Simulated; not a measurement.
# MgZn₂ seen along its three axes

MgZn₂ (space group P6₃/mmc, No. 194), a = 5.226 Å and c = 8.466 Å. This is the relaxed structure, by PBE.

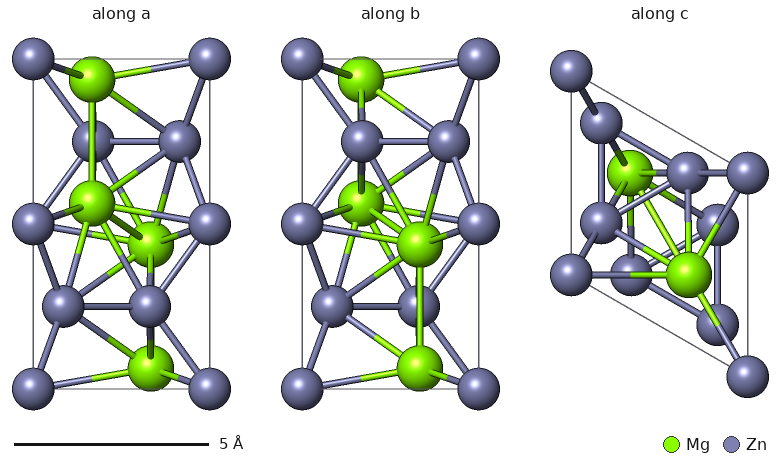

Down c the outline of the cell is a rhombus with angles of 60° and 120°, 5.23 Å on a side. The other two views show the cell's height c = 8.47 Å.

Atoms that lie behind one another merge in such a view: the 22 balls drawn show at 14 places down a, 14 places down b and 12 places down c.

The run (cell relaxation, PBE, MgZn2, 12 atoms, k-mesh 9×9×4, cutoff 420 eV) took 31 s on 8 threads of Intel Xeon at 2.70GHz, shared host.
